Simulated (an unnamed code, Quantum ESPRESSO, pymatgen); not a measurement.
## PbO2 (Plattnerite): is the PBE cell converged?

The experiment: a structure determination of PbO2 (Plattnerite) (doi:10.1107/S0567740880008813, 1980; from the Crystallography Open Database) gives coordinates of symmetry P4_2/mnm and, in the standard setting, a = 4.9578 Å, c = 3.3878 Å; the temperature isn't stated. Of 2 other database entries left by a screen for date, conditions and known doubts (one for each paper, copies merged, outliers from papers on other subjects dropped), 2 agree within 0.3 % on the edges; their volumes differ by -0.1 to 0.0 %. The database also has entries of this formula in Pnma, Fm-3m and Pbcn, which weren't examined. The calculations give a static lattice, without the thermal and zero-point expansion that the measured cell holds, so a cell somewhat smaller than measured can be the better one. Before PBE is judged against this, how far do numerical settings and the program move its result?

Calculated with the unnamed code; plane-wave DFT, scalar-relativistic, without spin-orbit coupling; levels PBE, program as each step says.

**1. Starting point**

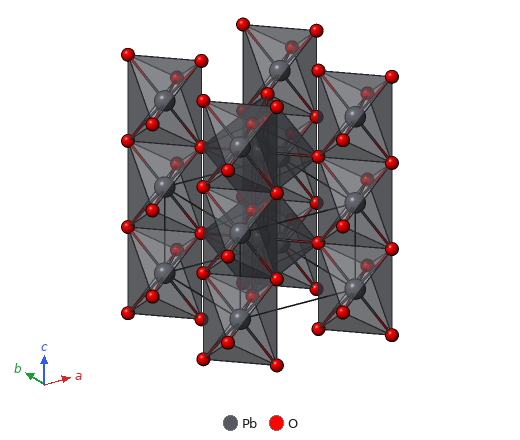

The starting structure, seen from a free direction (lead dark grey, oxygen red). 1×1×2 cells are drawn. Some periodic images of atoms are drawn too.

**2. PBE, the base run**

The work starts with PBE at the base settings of this series. The cutoff is 420 eV.

input.yaml reads:

```yaml
crystal:
  lattice:
    - [4.9577, 0.0, 0.0]
    - [0.0, 4.9577, 0.0]
    - [0.0, 0.0, 3.3879]
  atoms:
    - { symbol: Pb, position: [0.0, 0.0, 0.0] }
    - { symbol: Pb, position: [0.5, 0.5, 0.5] }
    - { symbol: O, position: [0.3072, 0.3072, 0.0] }
    - { symbol: O, position: [0.1928, 0.8072, 0.5] }
    - { symbol: O, position: [0.6928, 0.6928, 0.0] }
    - { symbol: O, position: [0.8072, 0.1928, 0.5] }
kpoints:
  mp_grid: { grid: [6, 6, 8] }
scf:
  occupations: { method: fermi_dirac, width: 0.05 }
hamiltonian:
  xc: pbe
  pseudopotentials: { kind: paw, paw: { folder: soft_1 } }
relax:
  f_tol: 0.01
  max_steps: 60
  cell: { stress_tol: 0.02 }
output:
  forces: true
  stress: true
  write_density: true
  write_potential: true
  elf: true
  volumetric_format: npy
```

Run with:

```
$ dft run input.yaml --threads 4 --pin off --max-ram 10240MiB --backend cpu --events-out ev --progress --plain --runs-dir out
```

Numbers of over 12 decimals in the logs are rounded to 6 here.

The program printed:

```text
Engine: dft, aarch64-unknown-linux-gnu
Pseudopotentials: kind: paw
Pseudopotential: Pb, paw, valence charge 14, recommended cutoff 420 eV (normal), soft_1/Pb.paw
Pseudopotential: O, paw, valence charge 6, recommended cutoff 420 eV (normal), soft_1/O.paw
Functional definition: PBE
  parameter kappa = 0.804
  parameter beta = 0.066725
  exchange = pbe_x(kappa = kappa, mu = beta*pi^2/3)
  correlation = pbe_c(beta = beta)
Crystal: 6 atoms, lattice volume = 83.270 Å³
Basis set: ecut = 420 eV, 1623 PW (Γ), exchange–correlation on 72×72×48 points (8 copies of the dense FFT grid, shifted against one another)
Bands: 32, of which v1, the nominal top of the filled ones, is band 26 counted from 1 (25 counted from 0)
Symmetry: 16 space group operations
Space group: P42/mnm (ITA 136), of the structure as read, at distance tolerance 4.4e-5 Å
k-points: 50 of 288
Non-local potential: Pb, projectors of the file, l = 0: 2, l = 1: 2, l = 2: 2, l = 3: 1
Non-local potential: O, projectors of the file, l = 0: 2, l = 1: 2, l = 2: 1
PAW form: soft (Blöchl's): semilocal exchange-correlation on the pseudo side does not see the compensation charge
PAW one-centre angular grid: Pb, 590 points (default); XC on 64 Gauss nodes
PAW one-centre angular grid: O, 110 points (default); XC on 64 Gauss nodes
Initial density: superposition of atomic densities (chi_scale 0.1, normalization cell, long waves kept (reshape's long-wave potential 0.00 eV rms))
Initial wavefunctions: pseudopotential atomic-orbital guess
Functional: x = pbe(κ = 0.804, μ = 0.219515), c = pbe(β = 0.066725)
SCF iter   1: F=—  HF=-26083.295367 eV  |F-HF|=—  |Δ(HF+E_count)|=         —  Δρ=8.48e-2  dr2=4.93e0  ethr=3.10e-3  ⟨swp⟩=6.4  Hψ=7049  notcnv=0
preconditioner: auto → Resta (q_TF=auto, 2.522 Å⁻¹)  ε∞=4.1  [insulator: Δε(μ)=0.568 eV  Ē_g=16.645 eV  σ=0.050 eV  W_gap=0.87  n_scr=18 (ndim 8)  ℏωp=29.3 eV  f_vac=0.000  D(μ)=0.13/eV (n_scr^D=0)  ε∞_Penn≈4.1]
SCF iter   2: F=—  HF=-26082.403318 eV  |F-HF|=—  |Δ(HF+E_count)|=   8.92e-1  Δρ=4.24e-2  dr2=1.20e0  ethr=3.10e-3  ⟨swp⟩=2.9  Hψ=3141  notcnv=0  defer=84
SCF iter   3: F=—  HF=-26082.138855 eV  |F-HF|=—  |Δ(HF+E_count)|=   2.64e-1  Δρ=6.11e-3  dr2=2.82e-2  ethr=2.30e-3  ⟨swp⟩=2.7  Hψ=2386  notcnv=0  defer=84
SCF iter   4: F=—  HF=-26082.145818 eV  |F-HF|=—  |Δ(HF+E_count)|=   6.96e-3  Δρ=1.25e-3  dr2=1.01e-3  ethr=5.43e-5  ⟨swp⟩=3.0  Hψ=3315  notcnv=0  defer=82
SCF iter   5: F=—  HF=-26082.147313 eV  |F-HF|=—  |Δ(HF+E_count)|=   1.49e-3  Δρ=1.91e-4  dr2=3.97e-5  ethr=1.95e-6  ⟨swp⟩=2.5  Hψ=2989  notcnv=0  defer=82
SCF iter   6: F=—  HF=-26082.147203 eV  |F-HF|=—  |Δ(HF+E_count)|=   1.10e-4  Δρ=7.47e-5  dr2=4.80e-6  ethr=7.63e-8  ⟨swp⟩=2.0  Hψ=2631  notcnv=0  defer=82
SCF iter   7: F=—  HF=-26082.147207 eV  |F-HF|=—  |Δ(HF+E_count)|=   4.00e-6  Δρ=1.50e-5  dr2=3.29e-7  ethr=9.23e-9  ⟨swp⟩=2.0  Hψ=2695  notcnv=0  defer=82
SCF iter   8: F=-26082.147207 eV  HF=-26082.147207 eV  |F-HF|=8.58e-9  |Δ(HF+E_count)|=   1.34e-7  Δρ=3.77e-6  dr2=1.16e-8  ethr=1.92e-10  ⟨swp⟩=11.3  Hψ=12047  notcnv=0
SCF 1 converged in 8 iterations: F = -26082.147207 eV  dr2 = 1.16e-8
  greatest PAW one-centre occupation: 0.988 electrons in one spin orbital (limit 2), on the Pb atom at site 1 (counted from 0), in its partial waves of l = 2
relax step   1: F+E_penalty+E_count = -26082.14720726 eV  Δ(F+E_penalty+E_count) = +0.000e0 eV  max|allowed force component| = 4.257e-2 eV/Å  Δτ_max = 0.0000 Å  P = +8.991 GPa  Ω = 83.270 Å³  (8 SCF iters, dr2 threshold 1.00e-7 eV, accepted)
[... from here on, the SCF cycles and remarks between the steps are left out ...]
relax step   2: F+E_penalty+E_count = -26082.27262632 eV  Δ(F+E_penalty+E_count) = -1.254e-1 eV  max|allowed force component| = 3.253e-2 eV/Å  Δτ_max = 0.0021 Å  P = -0.482 GPa  Ω = 88.822 Å³  energy of the carried Pulay correction = -1.216e-2 eV  (7 SCF iters, dr2 threshold 6.00e-7 eV, accepted)
relax step   3: F+E_penalty+E_count = -26082.27407505 eV  Δ(F+E_penalty+E_count) = -1.449e-3 eV  max|allowed force component| = 2.802e-2 eV/Å  Δτ_max = 0.0000 Å  P = -0.063 GPa  Ω = 88.574 Å³  energy of the carried Pulay correction = -1.163e-2 eV  (4 SCF iters, dr2 threshold 6.00e-7 eV, accepted)
relax step   4: F+E_penalty+E_count = -26082.27435235 eV  Δ(F+E_penalty+E_count) = -2.773e-4 eV  max|allowed force component| = 1.021e-3 eV/Å  Δτ_max = 0.0028 Å  P = -0.018 GPa  Ω = 88.584 Å³  energy of the carried Pulay correction = -1.165e-2 eV  (5 SCF iters, dr2 threshold 2.10e-7 eV, accepted)
relax step   5: F+E_penalty+E_count = -26082.27446899 eV  Δ(F+E_penalty+E_count) = -1.166e-4 eV  max|allowed force component| = 4.548e-4 eV/Å  Δτ_max = 0.0001 Å  P = +0.037 GPa  Ω = 88.593 Å³  energy of the carried Pulay correction = -1.167e-2 eV  (4 SCF iters, dr2 threshold 9.88e-8 eV, accepted)
relax step   6: F+E_penalty+E_count = -26082.27441018 eV  Δ(F+E_penalty+E_count) = +5.882e-5 eV  max|allowed force component| = 1.103e-5 eV/Å  Δτ_max = 0.0000 Å  P = +0.000 GPa  Ω = 88.623 Å³  energy of the carried Pulay correction = -1.173e-2 eV  (5 SCF iters, dr2 threshold 4.23e-9 eV, accepted)
relax step   7: F+E_penalty+E_count = -26082.29155387 eV  Δ(F+E_penalty+E_count) = -1.714e-2 eV  max|allowed force component| = 2.587e-4 eV/Å  Δτ_max = 0.0000 Å  P = +0.336 GPa  Ω = 88.623 Å³  stress off target by 3.76e-1 GPa  SCF on the basis re-selected at this cell (its energy is not comparable with the rows above)  (8 SCF iters)
relax step   8: F+E_penalty+E_count = -26082.29127575 eV  Δ(F+E_penalty+E_count) = +2.781e-4 eV  max|allowed force component| = 3.456e-4 eV/Å  Δτ_max = 0.0005 Å  P = +0.019 GPa  Ω = 88.900 Å³  energy of the carried Pulay correction = -6.439e-4 eV  (5 SCF iters, dr2 threshold 3.54e-7 eV, accepted)
relax step   9: F+E_penalty+E_count = -26082.29122868 eV  Δ(F+E_penalty+E_count) = +4.707e-5 eV  max|allowed force component| = 4.691e-5 eV/Å  Δτ_max = 0.0001 Å  P = -0.001 GPa  Ω = 88.921 Å³  energy of the carried Pulay correction = -6.930e-4 eV  (5 SCF iters, dr2 threshold 1.53e-9 eV, accepted)
relax step  10: F+E_penalty+E_count = -26082.29195480 eV  Δ(F+E_penalty+E_count) = -7.261e-4 eV  max|allowed force component| = 6.066e-5 eV/Å  Δτ_max = 0.0000 Å  P = +0.005 GPa  Ω = 88.921 Å³  stress off target by 9.44e-3 GPa  SCF on the basis re-selected at this cell (its energy is not comparable with the rows above)  (5 SCF iters)
basis re-selected at this cell: Δ(F+E_penalty+E_count) = -7.261e-4 eV, ΔP = +0.006 GPa vs the last step (what re-selecting the basis moved, of the pressure what is left beyond the Pulay correction that the steps carried, after the strain that the cell walked since its last selection, with what the two solves' SCF thresholds leave and, on support functions, any second-order correction that the steps lacked; it is no m [...]
SCF converged after 5 iterations
Free energy (F): -26082.291955 eV
Harris-Foulkes:  -26082.291955 eV  (|F-HF|=1.09e-11)
Internal energy: -26082.286841 eV  (E = F + TS)
E sigma→0 (E₀):  -26082.289398 eV
Entropy (-TS):   -0.005113 eV (-0.852 meV/atom)
Fermi energy:    7.422289 eV
--- Per-component energies (eV) ---
  E_band       = -111.397202
  E_kinetic    = 1257.239313
  E_local      = -3445.172979  (includes V_loc(G=0)·N_el)
  E_nonlocal   = 835.162741
  E_hartree    = 1308.649535
  E_xc         = -684.443936
  E_vxc        = -625.598866  (∫ρ·V_xc dr)
  E_paw        = -21461.845601  (= ΣΔE_a)
  E_vpaw       = -750.329477  (= ΣTr[D̂ρ^β])
  E_aug_tail   = 0.002900  (compensation charges beyond the density's cutoff)
  E_ewald      = -3891.878814
  E_smearing   = -0.005113  (= −TS)
  E_closure    = -0.000000  (closes the sum)
  Σ components = -26082.291955   (vs F -26082.291955, Δ=0.00e0)
--- Forces (eV/Å), atoms counted from 1 ---
  atom   1  Pb    -0.00000000    -0.00000000     0.00000000
  atom   2  Pb     0.00000000     0.00000000     0.00000000
  atom   3  O      0.00006066     0.00006066     0.00000000
  atom   4  O     -0.00006066     0.00006066     0.00000000
  atom   5  O     -0.00006066    -0.00006066     0.00000000
  atom   6  O      0.00006066    -0.00006066     0.00000000
  max |Σ_I F_I| component: 1.73e-18 eV/Å
--- Stress (GPa, compression-positive) ---
        0.009440       0.000000       0.000000
        0.000000       0.009440       0.000000
        0.000000       0.000000      -0.004529
  P = ⅓ Tr σ = 0.0048 GPa (0.048 kbar)
--- Band table (eV; the first three rows and the last of 50) ---
  k-point 0: bands = [... 22 lower, 6.7587, 6.7587, 6.8385, 6.8385, 7.4746, 11.2717, 13.1523, 13.1523, ... 2 higher]
  k-point 1: bands = [... 22 lower, 6.2629, 6.9080, 6.9080, 7.3844, 7.4988, 11.3806, 13.6859, 13.6859, ... 2 higher]
  k-point 2: bands = [... 22 lower, 5.7172, 6.8660, 6.8660, 7.1328, 8.8513, 11.4904, 14.8678, 14.8678, ... 2 higher]
  k-point 49: bands = [... 22 lower, 6.7616, 6.7616, 6.9037, 6.9037, 9.9301, 9.9301, 15.5126, 15.5126, ... 2 higher]
--- Relaxed structure (8 steps of the walk, 8 accepted, 2 SCFs on fresh bases) ---
  F+E_penalty+E_count = -26082.29195480 eV   max|allowed force component| = 6.066e-5 eV/Å   (the final SCF, on the basis selected at the relaxed cell)
  cell:  # Å, volume = 88.9207 Å³
    - [5.082340, 0, 0.0]
    - [0, 5.082340, 0.0]
    - [0.0, 0.0, 3.442512]
  atoms:
    - { symbol: Pb, position: [0, 0, 0.0] }
    - { symbol: Pb, position: [0.5, 0.5, 0.5] }
    - { symbol: O, position: [0.307986, 0.307986, 0.0] }
    - { symbol: O, position: [0.192014, 0.807986, 0.5] }
    - { symbol: O, position: [0.692014, 0.692014, 0.0] }
    - { symbol: O, position: [0.807986, 0.192014, 0.5] }
```

Elapsed: 22 s, on 4 threads of Arm Neoverse V1, shared host; peak memory 0.46 GiB; 81 s of CPU time.

The steps of the relaxation:

```
step  energy less that of the first step (eV)  largest force component (eV/Å)  pressure (GPa)  volume (Å³)
   1                                   0.0000                          0.0426            8.99        83.27
   2                                  -0.1254                          0.0325           -0.48        88.82
   3                                  -0.1269                          0.0280           -0.06        88.57
   4                                  -0.1271                          0.0010           -0.02        88.58
   5                                  -0.1273                          0.0005            0.04        88.59
   6                                  -0.1272                          0.0000            0.00        88.62
  7*                                  -0.1443                          0.0003            0.34        88.62
   8                                  -0.1441                          0.0003            0.02        88.90
   9                                  -0.1440                          0.0000            0.00        88.92
 10*                                  -0.1447                          0.0001            0.00        88.92
```

Relaxation steps marked * repeat the geometry before them on a plane-wave basis chosen anew for their cell, so energy and pressure can jump there.

The run keeps the 16 symmetry operations that it works with, so distortions that break them were not tested.

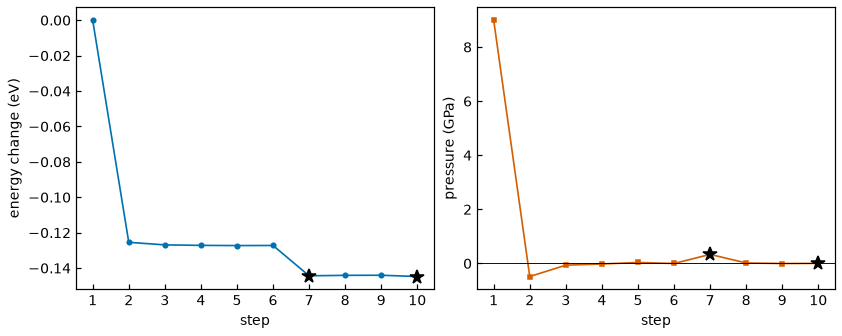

Energy and pressure along the relaxation. Stars mark steps on a basis chosen anew.

```
conventional cell, symmetrised  before  after  change
                         a (Å)   4.958  5.082  +2.5 %
                         b (Å)   4.958  5.082  +2.5 %
                         c (Å)   3.388  3.443  +1.6 %
              volume (Å³/atom)   13.88  14.82  +6.8 %
```

Final coordinates:

```xyz
6
Lattice="5.0823 0.0000 0.0000 0.0000 5.0823 0.0000 0.0000 0.0000 3.4425" Properties=species:S:1:pos:R:3 pbc="T T T"
Pb    0.0000    0.0000    0.0000
Pb    2.5412    2.5412    1.7213
O     1.5653    1.5653    0.0000
O     0.9759    4.1065    1.7213
O     3.5171    3.5171    0.0000
O     4.1065    0.9759    1.7213
```

Conventional cell: a = 5.0823 Å (+2.51 %), c = 3.4425 Å (+1.61 %); volume 14.820 Å³ an atom.

PBE: volume error +6.8 %.

**3. PBE, k-mesh 4×4×6**

This run takes the base input with another k-mesh, to see whether the cell has converged in Brillouin-zone sampling.

Edit input.yaml of step 2 so:

```diff
@@ -13,3 +13,3 @@
 kpoints:
-  mp_grid: { grid: [6, 6, 8] }
+  mp_grid: { grid: [4, 4, 6] }
 scf:
@@ -26,5 +26 @@
   stress: true
-  write_density: true
-  write_potential: true
-  elf: true
-  volumetric_format: npy
```

The program printed:

```text
[...]
Crystal: 6 atoms, lattice volume = 83.270 Å³
Basis set: ecut = 420 eV, 1623 PW (Γ), exchange–correlation on 72×72×48 points (8 copies of the dense FFT grid, shifted against one another)
Bands: 32, of which v1, the nominal top of the filled ones, is band 26 counted from 1 (25 counted from 0)
Symmetry: 16 space group operations
[...]
k-points: 24 of 96
[...]
cell:  # Å, volume = 88.8341 Å³
    - [5.079886, 0, 0.0]
    - [0, 5.079886, 0.0]
    - [0.0, 0.0, 3.442485]
  atoms:
    - { symbol: Pb, position: [0, 0, 0.0] }
    - { symbol: Pb, position: [0.500000, 0.5, 0.500000] }
    - { symbol: O, position: [0.308024, 0.308024, 0.0] }
    - { symbol: O, position: [0.191976, 0.808024, 0.500000] }
    - { symbol: O, position: [0.691976, 0.691976, 0.0] }
    - { symbol: O, position: [0.808024, 0.191976, 0.500000] }
[key lines of the parts left out:]
SCF converged after 5 iterations
Free energy (F): -26082.296703 eV
Fermi energy:    7.464642 eV
P = ⅓ Tr σ = 0.0054 GPa (0.054 kbar)
```

Run time: 9.8 s. Hardware: 4 threads; peak memory 0.42 GiB; 35 s of CPU time.

Conventional cell: a = 5.0799 Å (+2.46 %), c = 3.4425 Å (+1.61 %); volume 14.806 Å³ an atom.

PBE, k-mesh 4×4×6: volume error +6.7 %, against +6.8 % for PBE; the edges move by 0.05 % at most.

**4. PBE, cutoff 600 eV**

This run takes the base input with another plane-wave cutoff. Stress converges more slowly with the basis than energy does, so cells feel a low cutoff first.

Edit input.yaml of step 3 so:

```diff
@@ -13,3 +13,3 @@
 kpoints:
-  mp_grid: { grid: [4, 4, 6] }
+  mp_grid: { grid: [6, 6, 8] }
 scf:
@@ -26 +26,3 @@
   stress: true
+basis:
+  ecutwfc: 600
```

The program printed:

```text
[...]
Crystal: 6 atoms, lattice volume = 83.270 Å³
Basis set: ecut = 600 eV, 2741 PW (Γ), exchange–correlation on 80×80×60 points (8 copies of the dense FFT grid, shifted against one another)
Bands: 32, of which v1, the nominal top of the filled ones, is band 26 counted from 1 (25 counted from 0)
Symmetry: 16 space group operations
[...]
k-points: 50 of 288
[...]
cell:  # Å, volume = 88.9219 Å³
    - [5.082737, 0, 0.0]
    - [0, 5.082737, 0.0]
    - [0.0, 0.0, 3.442021]
  atoms:
    - { symbol: Pb, position: [0, 0, 0.0] }
    - { symbol: Pb, position: [0.500000, 0.500000, 0.5] }
    - { symbol: O, position: [0.307989, 0.307989, 0.0] }
    - { symbol: O, position: [0.192011, 0.807989, 0.5] }
    - { symbol: O, position: [0.692011, 0.692011, 0.0] }
    - { symbol: O, position: [0.807989, 0.192011, 0.5] }
[key lines of the parts left out:]
SCF converged after 5 iterations
Free energy (F): -26082.308389 eV
Fermi energy:    7.421753 eV
P = ⅓ Tr σ = 0.0021 GPa (0.021 kbar)
```

Elapsed: 20 s, on 4 threads; peak memory 0.56 GiB; 78 s of CPU time.

Conventional cell: a = 5.0827 Å (+2.52 %), c = 3.4420 Å (+1.60 %); volume 14.820 Å³ an atom.

PBE, cutoff 600 eV: volume error +6.8 %, against +6.8 % for PBE; the edges move by 0.01 % at most.

**5. PBE, k-mesh 8×8×10**

This run takes the base input with another k-mesh, to see whether the cell has converged in Brillouin-zone sampling.

Edit input.yaml of step 4 so:

```diff
@@ -13,3 +13,3 @@
 kpoints:
-  mp_grid: { grid: [6, 6, 8] }
+  mp_grid: { grid: [8, 8, 10] }
 scf:
@@ -26,3 +26 @@
   stress: true
-basis:
-  ecutwfc: 600
```

The program printed:

```text
[...]
Crystal: 6 atoms, lattice volume = 83.270 Å³
Basis set: ecut = 420 eV, 1623 PW (Γ), exchange–correlation on 72×72×48 points (8 copies of the dense FFT grid, shifted against one another)
Bands: 32, of which v1, the nominal top of the filled ones, is band 26 counted from 1 (25 counted from 0)
Symmetry: 16 space group operations
[...]
k-points: 90 of 640
[...]
cell:  # Å, volume = 88.9266 Å³
    - [5.081224, 0, 0.0]
    - [0, 5.081224, 0.0]
    - [0.0, 0.0, 3.444252]
  atoms:
    - { symbol: Pb, position: [0, 0, 0.0] }
    - { symbol: Pb, position: [0.500000, 0.500000, 0.5] }
    - { symbol: O, position: [0.307977, 0.307977, 0.0] }
    - { symbol: O, position: [0.192023, 0.807977, 0.5] }
    - { symbol: O, position: [0.692023, 0.692023, 0.0] }
    - { symbol: O, position: [0.807977, 0.192023, 0.5] }
[key lines of the parts left out:]
SCF converged after 5 iterations
Free energy (F): -26082.292222 eV
Fermi energy:    7.416060 eV
P = ⅓ Tr σ = 0.0056 GPa (0.056 kbar)
```

The job ended after 36 s (4 threads; peak memory 0.52 GiB; 2.3 min of CPU time).

Conventional cell: a = 5.0812 Å (+2.49 %), c = 3.4442 Å (+1.67 %); volume 14.821 Å³ an atom.

PBE, k-mesh 8×8×10: volume error +6.8 %, against +6.8 % for PBE; the edges move by 0.05 % at most.

[end of part 1 of 2]

[Logs are printed without paths, hosts, clocks, repeated set-up lines and the standing remarks that a program may print on its own settings, such as how far it seeks lower states.]

[Hosts, paths, dates, database ids (printed as entryN), source tags and the programs' standing remarks are cut or masked in the printed files.]

[Quantum ESPRESSO's closing line is left out.]

[This study's Quantum ESPRESSO runs used version 7.5.]
